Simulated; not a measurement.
# Band extrema and thermoelectric coefficients of SnO2, part 2 of 3

Wanted: the gap, valleys, effective masses and constant-relaxation-time transport of SnO2.

DFT PBEsol, scalar-relativistic, plane waves, PAW; PAW set soft_1.

So far, gap on the ground-state mesh (eV): step 2 (a first look on a coarse mesh) 1.29; step 3 (relaxing cell and atoms, k-mesh 6×4×4, smearing width 0.02 eV) 1.26. The relaxed cell has a, b, c = 4.742, 5.750, 5.248 Å (conventional setting).

## 4. Tight relaxation

The runs that follow take small differences, which need a base closer to rest than an ordinary relaxation gives.

input.yaml

```yaml
crystal:
  lattice:
    - [4.7421412678, 0.0, 0.0]
    - [0.0, 5.7499845639, 0.0]
    - [0.0, 0.0, 5.2479602577]
  atoms:
    - { symbol: Sn, position: [0.5, 0.6663708852, 0.75] }
    - { symbol: Sn, position: [0.0, 0.8336291148, 0.25] }
    - { symbol: Sn, position: [0.5, 0.3336291148, 0.25] }
    - { symbol: Sn, position: [0.0, 0.1663708852, 0.75] }
    - { symbol: O, position: [0.7308760795, 0.6055669074, 0.0777490402] }
    - { symbol: O, position: [0.2308760795, 0.8944330926, 0.9222509598] }
    - { symbol: O, position: [0.7691239205, 0.8944330926, 0.5777490402] }
    - { symbol: O, position: [0.2691239205, 0.6055669074, 0.4222509598] }
    - { symbol: O, position: [0.7308760795, 0.3944330926, 0.5777490402] }
    - { symbol: O, position: [0.2308760795, 0.1055669074, 0.4222509598] }
    - { symbol: O, position: [0.7691239205, 0.1055669074, 0.0777490402] }
    - { symbol: O, position: [0.2691239205, 0.3944330926, 0.9222509598] }
kpoints:
  mp_grid: { grid: [6, 4, 4] }
hamiltonian:
  xc: pbesol
  pseudopotentials: { kind: paw, paw: { folder: soft_1 }, xc_functional: pbe }
scf:
  occupations: { method: fixed }
output:
  forces: true
  stress: true
  eigenvalues: true
basis:
  ecutwfc: 600.0
relax:
  adjacent_minimum: "off"
  f_tol: 0.001
  max_steps: 60
  cell: { stress_tol: 0.01 }
```

Run with:

```sh
$ dft run input.yaml --threads 4 --pin off --max-ram 16384MiB --backend cpu --events-out ev --progress --plain --runs-dir out
```

Numbers of over 12 decimals in the logs are rounded to 6 here.

The program printed:

```text
[...]
Crystal: 12 atoms, lattice volume = 143.097 Å³
Basis set: ecut = 600 eV, 4817 PW (Γ), exchange–correlation on 80×96×90 points (8 copies of the dense FFT grid, shifted against one another)
Bands: 64, of which v1, the nominal top of the filled ones, is band 52 counted from 1 (51 counted from 0)
Symmetry: 8 space group operations
[...]
k-points: 36 of 96
[...]
- { symbol: O, position: [0.730864, 0.605568, 0.077719] }
    - { symbol: O, position: [0.230864, 0.894432, 0.922281] }
    - { symbol: O, position: [0.769136, 0.894432, 0.577719] }
    - { symbol: O, position: [0.269136, 0.605568, 0.422281] }
    - { symbol: O, position: [0.730864, 0.394432, 0.577719] }
    - { symbol: O, position: [0.230864, 0.105568, 0.422281] }
    - { symbol: O, position: [0.769136, 0.105568, 0.077719] }
    - { symbol: O, position: [0.269136, 0.394432, 0.922281] }
[key lines of the parts left out:]
SCF converged after 5 iterations
Free energy (F): -28286.332964 eV
Fermi energy:    9.116999 eV
P = ⅓ Tr σ = -0.0032 GPa (-0.032 kbar)
```

The job ended after 36 s (4 threads of Arm Neoverse V1, shared host; peak memory 1 GiB).

Little changed from the start: no atom moved by 0.005 Å and no cell edge by 0.1 %.

Numbers from this step:

* pressure: -0.003230 GPa

## 5. Band mesh and path

A mesh of 10×8×8 points at fixed density shows where the extrema lie and feeds the interpolation.

input.yaml

```yaml
crystal:
  lattice:
    - [4.7425310751, 0.0, 0.0]
    - [0.0, 5.7500139114, 0.0]
    - [0.0, 0.0, 5.2474475284]
  atoms:
    - { symbol: Sn, position: [0.5, 0.6664279373, 0.75] }
    - { symbol: Sn, position: [0.0, 0.8335720627, 0.25] }
    - { symbol: Sn, position: [0.5, 0.3335720627, 0.25] }
    - { symbol: Sn, position: [0.0, 0.1664279373, 0.75] }
    - { symbol: O, position: [0.7308642067, 0.6055684364, 0.0777189199] }
    - { symbol: O, position: [0.2308642067, 0.8944315636, 0.9222810801] }
    - { symbol: O, position: [0.7691357933, 0.8944315636, 0.5777189199] }
    - { symbol: O, position: [0.2691357933, 0.6055684364, 0.4222810801] }
    - { symbol: O, position: [0.7308642067, 0.3944315636, 0.5777189199] }
    - { symbol: O, position: [0.2308642067, 0.1055684364, 0.4222810801] }
    - { symbol: O, position: [0.7691357933, 0.1055684364, 0.0777189199] }
    - { symbol: O, position: [0.2691357933, 0.3944315636, 0.9222810801] }
kpoints:
  mp_grid: { grid: [6, 4, 4] }
  band_path:
    path:
      - [[0.0, 0.0, 0.0], [0.5, 0.0, 0.0], [0.5, 0.5, 0.0], [0.0, 0.5, 0.0], [0.0, 0.0, 0.0], [0.0, 0.0, 0.5], [0.5, 0.0, 0.5], [0.5, 0.5, 0.5], [0.0, 0.5, 0.5], [0.0, 0.0, 0.5]]
      - [[0.5, 0.0, 0.0], [0.5, 0.0, 0.5]]
      - [[0.0, 0.5, 0.0], [0.0, 0.5, 0.5]]
      - [[0.5, 0.5, 0.0], [0.5, 0.5, 0.5]]
    npoints: 8
hamiltonian:
  xc: pbesol
  pseudopotentials: { kind: paw, paw: { folder: soft_1 }, xc_functional: pbe }
scf:
  occupations: { method: gaussian, width: 0.01 }
  n_extra_bands: 18
output:
  eigenvalues: true
  boltztrap: { nscf_kmesh: [10, 8, 8] }
basis:
  ecutwfc: 600.0
checkpoint:
  read: start.run
  write: ck
  compress: false
  write_wavefunctions: false
  write_every: 100000
```

The program printed:

```text
Warning: checkpoint.read: basis.xc_grid differs: saved 2, current 1 (points along each axis for each point of the dense box; where the key is left out runs that use forces, runs that use the stress, dielectric runs by a finite field, finite-displacement phonons, runs of phonons.displacement_patterns under a GGA or a meta-GGA, phonons by method: dfpt, dielectric runs by the response, runs on support functions, runs on [...]
[...]
Crystal: 12 atoms, lattice volume = 143.096 Å³
Basis set: ecut = 600 eV, 4817 PW (Γ)
Bands: 70, of which v1, the nominal top of the filled ones, is band 52 counted from 1 (51 counted from 0)
Symmetry: 8 space group operations
[...]
k-points: 36 of 96
[...]
SCF iter   2: F=-28286.332992 eV  HF=-28286.332992 eV  |F-HF|=4.22e-10  |Δ(HF+E_count)|=   1.08e-7  Δρ=6.99e-7  dr2=5.60e-10  ethr=1.00e-12  ⟨swp⟩=6.4  Hψ=9673  notcnv=0
SCF 1 converged in 2 iterations: F = -28286.332992 eV  dr2 = 5.60e-10
[...]
NSCF: frozen V_eff on 100 k-points
[...]
SCF converged after 2 iterations
Free energy (F): -28286.332992 eV
[...]
Internal energy: -28286.332992 eV  (E = F + TS)
E sigma→0 (E₀):  -28286.332992 eV
Fermi energy:    9.748987 eV
[...]
--- Band table (eV; the first three rows and the last of 36) ---
  k-point 0: bands = [... 48 lower, 8.5420, 8.9601, 9.0082, 9.1170, 10.3810, 15.1922, 15.2551, 15.7888, ... 14 higher]
  k-point 1: bands = [... 48 lower, 8.5529, 8.9557, 8.9866, 9.0110, 11.6481, 14.8171, 15.1712, 15.6445, ... 14 higher]
  k-point 2: bands = [... 48 lower, 8.8873, 8.8873, 8.9520, 8.9520, 13.4684, 13.4684, 15.2004, 15.2004, ... 14 higher]
  k-point 35: bands = [... 48 lower, 8.7632, 8.7632, 8.7632, 8.7632, 14.4468, 14.4468, 14.4468, 14.4468, ... 14 higher]
```

Elapsed: 46 s, on 4 threads; peak memory 1.5 GiB.

Electronic bands along the path, in eV, zero at the Fermi level of the run; v1 is the highest filled band, c1 the lowest empty one:

```tsv
point	v4	v3	v2	v1	c1	c2	c3	c4
Γ	-1.21	-0.79	-0.74	-0.63	0.63	5.44	5.51	6.04
X	-0.90	-0.90	-0.67	-0.67	3.80	3.80	4.54	4.54
S	-1.21	-1.21	-0.82	-0.82	4.26	4.26	5.34	5.34
Y	-1.52	-1.52	-0.71	-0.71	3.36	3.36	6.14	6.14
Γ	-1.21	-0.79	-0.74	-0.63	0.63	5.44	5.51	6.04
Z	-0.86	-0.86	-0.80	-0.80	3.72	3.72	5.45	5.45
U	-0.85	-0.85	-0.85	-0.85	4.25	4.25	4.25	4.25
R	-0.99	-0.99	-0.99	-0.99	4.70	4.70	4.70	4.70
T	-0.94	-0.94	-0.94	-0.94	4.81	4.81	4.81	4.81
Z	-0.86	-0.86	-0.80	-0.80	3.72	3.72	5.45	5.45
jump to X	-0.90	-0.90	-0.67	-0.67	3.80	3.80	4.54	4.54
U	-0.85	-0.85	-0.85	-0.85	4.25	4.25	4.25	4.25
jump to Y	-1.52	-1.52	-0.71	-0.71	3.36	3.36	6.14	6.14
T	-0.94	-0.94	-0.94	-0.94	4.81	4.81	4.81	4.81
jump to S	-1.21	-1.21	-0.82	-0.82	4.26	4.26	5.34	5.34
R	-0.99	-0.99	-0.99	-0.99	4.70	4.70	4.70	4.70
```

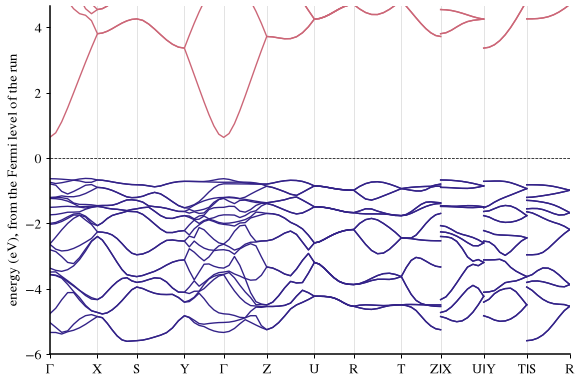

Electronic bands along the path; lines of filled and empty bands in two colours.

The path shows a nearly direct (within 0.01 eV) gap of 1.25 eV (valence top between Γ and X, conduction bottom at Γ).

## 6. Search between mesh points

An extremum need not lie on a mesh point. Small steps around each candidate give slope and curvature, and a Newton step moves towards the true extremum.

input.yaml, the sections that differ from step 5:

```yaml
kpoints:
  mp_grid: { grid: [6, 4, 4] }
output:
  eigenvalues: true
  eigenstates:
    kpoints:
      - [0.4, 0.0, 0.0]
      - [0.45, 0.0, 0.0]
      - [0.4, 0.060621784, 0.0]
      - [0.4, 0.0, 0.05532328]
      - [0.435355339, 0.042866075, 0.0]
      - [0.435355339, -0.042866075, 0.0]
      - [0.435355339, 0.0, 0.039119467]
      - [0.435355339, 0.0, -0.039119467]
      - [0.4, 0.042866075, 0.039119467]
      - [0.4, 0.042866075, -0.039119467]
      - [0.35, 0.0, 0.0]
      - [0.4, -0.060621784, 0.0]
      - [0.4, 0.0, -0.05532328]
      - [0.364644661, -0.042866075, 0.0]
      - [0.364644661, 0.042866075, 0.0]
      - [0.364644661, 0.0, -0.039119467]
      - [0.364644661, 0.0, 0.039119467]
      - [0.4, -0.042866075, -0.039119467]
      - [0.4, -0.042866075, 0.039119467]
# crystal, hamiltonian, scf, basis, checkpoint: as in step 5
```

The program printed:

```text
[...]
Crystal: 12 atoms, lattice volume = 143.096 Å³
Basis set: ecut = 600 eV, 4817 PW (Γ)
Bands: 70, of which v1, the nominal top of the filled ones, is band 52 counted from 1 (51 counted from 0)
Symmetry: 8 space group operations
[...]
k-points: 36 of 96
[...]
SCF iter   2: F=-28286.332992 eV  HF=-28286.332992 eV  |F-HF|=4.22e-10  |Δ(HF+E_count)|=   1.08e-7  Δρ=6.99e-7  dr2=5.60e-10  ethr=1.00e-12  ⟨swp⟩=6.4  Hψ=9673  notcnv=0
SCF 1 converged in 2 iterations: F = -28286.332992 eV  dr2 = 5.60e-10
[...]
SCF converged after 2 iterations
Free energy (F): -28286.332992 eV
[...]
Internal energy: -28286.332992 eV  (E = F + TS)
E sigma→0 (E₀):  -28286.332992 eV
Fermi energy:    9.748987 eV
[...]
--- Band table (eV; the first three rows and the last of 36) ---
  k-point 0: bands = [... 48 lower, 8.5420, 8.9601, 9.0082, 9.1170, 10.3810, 15.1922, 15.2551, 15.7888, ... 14 higher]
  k-point 1: bands = [... 48 lower, 8.5529, 8.9557, 8.9866, 9.0110, 11.6481, 14.8171, 15.1712, 15.6445, ... 14 higher]
  k-point 2: bands = [... 48 lower, 8.8873, 8.8873, 8.9520, 8.9520, 13.4684, 13.4684, 15.2004, 15.2004, ... 14 higher]
  k-point 35: bands = [... 48 lower, 8.7632, 8.7632, 8.7632, 8.7632, 14.4468, 14.4468, 14.4468, 14.4468, ... 14 higher]
```

Run time: 11 s. Hardware: 4 threads; peak memory 1 GiB.

## 7. Locating the extrema

input.yaml, the sections that differ from step 6:

```yaml
output:
  eigenvalues: true
  eigenstates:
    kpoints:
      - [0.389104516, 0.0, 0.0]
      - [0.405771183, 0.0, 0.0]
      - [0.389104516, 0.020207261, 0.0]
      - [0.389104516, 0.0, 0.018441093]
      - [0.400889629, 0.014288692, 0.0]
      - [0.400889629, -0.014288692, 0.0]
      - [0.400889629, 0.0, 0.013039822]
      - [0.400889629, 0.0, -0.013039822]
      - [0.389104516, 0.014288692, 0.013039822]
      - [0.389104516, 0.014288692, -0.013039822]
      - [0.372437849, 0.0, 0.0]
      - [0.389104516, -0.020207261, 0.0]
      - [0.389104516, 0.0, -0.018441093]
      - [0.377319403, -0.014288692, 0.0]
      - [0.377319403, 0.014288692, 0.0]
      - [0.377319403, 0.0, -0.013039822]
      - [0.377319403, 0.0, 0.013039822]
      - [0.389104516, -0.014288692, -0.013039822]
      - [0.389104516, -0.014288692, 0.013039822]
# crystal, kpoints, hamiltonian, scf, basis, checkpoint: as in step 6
```

The program printed:

```text
[...]
Crystal: 12 atoms, lattice volume = 143.096 Å³
Basis set: ecut = 600 eV, 4817 PW (Γ)
Bands: 70, of which v1, the nominal top of the filled ones, is band 52 counted from 1 (51 counted from 0)
Symmetry: 8 space group operations
[...]
k-points: 36 of 96
[...]
--- Band table (eV; the first three rows and the last of 36) ---
  k-point 0: bands = [... 48 lower, 8.5420, 8.9601, 9.0082, 9.1170, 10.3810, 15.1922, 15.2551, 15.7888, ... 14 higher]
  k-point 1: bands = [... 48 lower, 8.5529, 8.9557, 8.9866, 9.0110, 11.6481, 14.8171, 15.1712, 15.6445, ... 14 higher]
  k-point 2: bands = [... 48 lower, 8.8873, 8.8873, 8.9520, 8.9520, 13.4684, 13.4684, 15.2004, 15.2004, ... 14 higher]
  k-point 35: bands = [... 48 lower, 8.7632, 8.7632, 8.7632, 8.7632, 14.4468, 14.4468, 14.4468, 14.4468, ... 14 higher]
[key lines of the parts left out:]
SCF converged after 2 iterations
Free energy (F): -28286.332992 eV
Fermi energy:    9.748987 eV
```

Elapsed: 11 s, on 4 threads; peak memory 1 GiB.

## 8. Effective masses

The curvature is taken from levels at small steps around each extremum, in 13 directions and at two step lengths.

input.yaml, the sections that differ from step 7:

```yaml
output:
  eigenvalues: true
  eigenstates:
    kpoints:
      - [0.0, 0.0, 0.0]
      - [0.006038378, 0.0, 0.0]
      - [0.0, 0.007321145, 0.0]
      - [0.0, 0.0, 0.006681258]
      - [0.004269778, 0.005176831, 0.0]
      - [0.004269778, -0.005176831, 0.0]
      - [0.004269778, 0.0, 0.004724363]
      - [0.004269778, 0.0, -0.004724363]
      [... 151 more points cut here ...]
# crystal, kpoints, hamiltonian, scf, basis, checkpoint: as in step 7
```

The program printed:

```text
[...]
Crystal: 12 atoms, lattice volume = 143.096 Å³
Basis set: ecut = 600 eV, 4817 PW (Γ)
Bands: 70, of which v1, the nominal top of the filled ones, is band 52 counted from 1 (51 counted from 0)
Symmetry: 8 space group operations
[...]
k-points: 36 of 96
[...]
SCF iter   2: F=-28286.332992 eV  HF=-28286.332992 eV  |F-HF|=4.22e-10  |Δ(HF+E_count)|=   1.08e-7  Δρ=6.99e-7  dr2=5.60e-10  ethr=1.00e-12  ⟨swp⟩=6.4  Hψ=9673  notcnv=0
SCF 1 converged in 2 iterations: F = -28286.332992 eV  dr2 = 5.60e-10
[...]
SCF converged after 2 iterations
Free energy (F): -28286.332992 eV
[...]
Internal energy: -28286.332992 eV  (E = F + TS)
E sigma→0 (E₀):  -28286.332992 eV
Fermi energy:    9.748987 eV
[...]
--- Band table (eV; the first three rows and the last of 36) ---
  k-point 0: bands = [... 48 lower, 8.5420, 8.9601, 9.0082, 9.1170, 10.3810, 15.1922, 15.2551, 15.7888, ... 14 higher]
  k-point 1: bands = [... 48 lower, 8.5529, 8.9557, 8.9866, 9.0110, 11.6481, 14.8171, 15.1712, 15.6445, ... 14 higher]
  k-point 2: bands = [... 48 lower, 8.8873, 8.8873, 8.9520, 8.9520, 13.4684, 13.4684, 15.2004, 15.2004, ... 14 higher]
  k-point 35: bands = [... 48 lower, 8.7632, 8.7632, 8.7632, 8.7632, 14.4468, 14.4468, 14.4468, 14.4468, ... 14 higher]
```

The job ended after 38 s (4 threads; peak memory 1.6 GiB; 2.5 min of CPU time).

Numbers from this step:

```yaml
gap: 1.254 eV
least_direct_gap_at_the_extrema: 1.264 eV
```

Principal masses from central differences at 0.008 and 0.03 1/Å; none where several bands meet, where no mass tensor could be fitted or where the gap at the point is too small for a parabola. Band extrema:

```tsv
band	point	k1	k2	k3	valleys in the zone	degeneracy	E - E_VBM (eV)	direct gap there (eV)	m1 (m_e)	m2 (m_e)	m3 (m_e)	DOS mass of one valley (m_e)	conductivity mass (m_e)	non-parabolicity (1/eV)
conduction	Γ	0	0	0	1	1	1.254	1.264	0.172	0.173	0.174	0.173	0.173	-
valence	Γ-X 0.78	0.3891	0	0	2	1	0	3.656	1.32	1.83	15.9	3.37	2.2	-
valence	Γ	0	0	0	1	1	-0.0096	1.264	0.936	1.25	6.69	1.99	1.49	-
```

Cartesian directions of the cell. Directional masses, by row:

```tsv
band	point	branch from the edge	offset from the edge (eV)	m along 100 (m_e)	m along 010 (m_e)	m along 001 (m_e)	m along 110 (m_e)	m along 101 (m_e)	m along 011 (m_e)	m along 111 (m_e)
conduction	Γ	1	0	0.172	0.175	0.173	0.173	0.172	0.173	0.173
valence	Γ-X 0.78	1	0	1.83	1.32	15.8	1.53	3.28	2.44	2.19
valence	Γ	1	0	5.94	1.26	0.917	2.07	1.69	1.07	1.5
valence	Γ	2	0.1088	0.259	-	-	0.527	0.521	-	0.802
```

Band alignment, in eV, zero at the valence-band maximum:

```tsv
	energy (eV)
conduction Γ	1.25
valence Γ-X 0.78	0.00
valence Γ	-0.01
valence Γ	-0.12
```

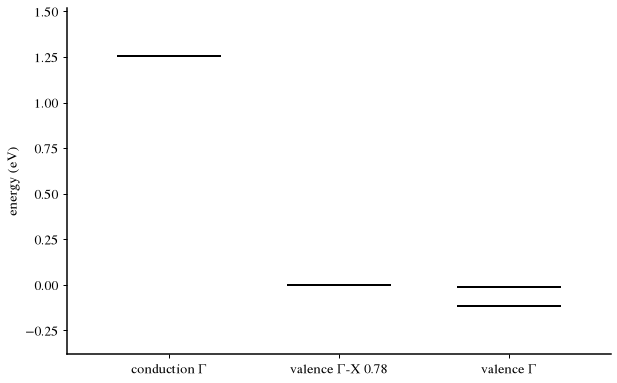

Band alignment.

The refined gap is 1.254 eV, 10 meV under the value on the ground-state mesh, which misses an extremum.

[end of part 2 of 3]

[Launcher and loader lines and one remark on files are left out of these logs.]

[Logs are printed without paths, hosts, clocks, repeated set-up lines and the standing remarks that a program may print on its own settings, such as how far it seeks lower states.]

[Hosts, paths, dates, database ids (printed as entryN), source tags and the programs' standing remarks are cut or masked in the printed files.]
